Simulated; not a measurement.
# Which axis? Three views of PbF₂

PbF₂, orthorhombic, space group Pnma (No. 62), a = 6.352 Å, b = 3.858 Å and c = 7.615 Å. The picture shows the structure after relaxing cell and atoms with r²SCAN with rVV10 dispersion.

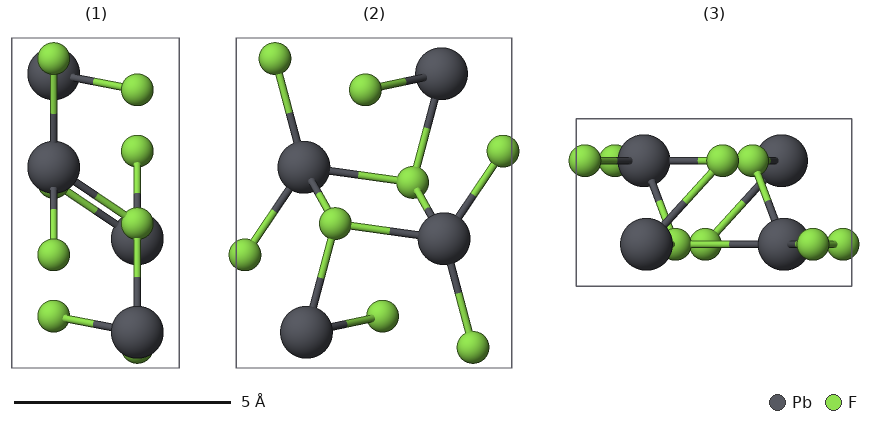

## Read from the plot

1. Panel (1) looks down which axis?
2. Panel (2) looks down which axis?
3. Panel (3) looks down which axis?

## Answers

1. Down a: its outline is spanned by b and c (3.86 by 7.61 Å), which the scale bar confirms.
2. Down b: its outline is spanned by a and c (6.35 by 7.61 Å), which the scale bar confirms.
3. Down c: its outline is spanned by a and b (6.35 by 3.86 Å), which the scale bar confirms.

Cost of the run (cell relaxation, r2SCAN+rVV10, PbF2, 12 atoms, k-mesh 4×6×4, cutoff 500 eV): 1.8 min of wall time on 8 threads of Arm Neoverse V1, shared host.
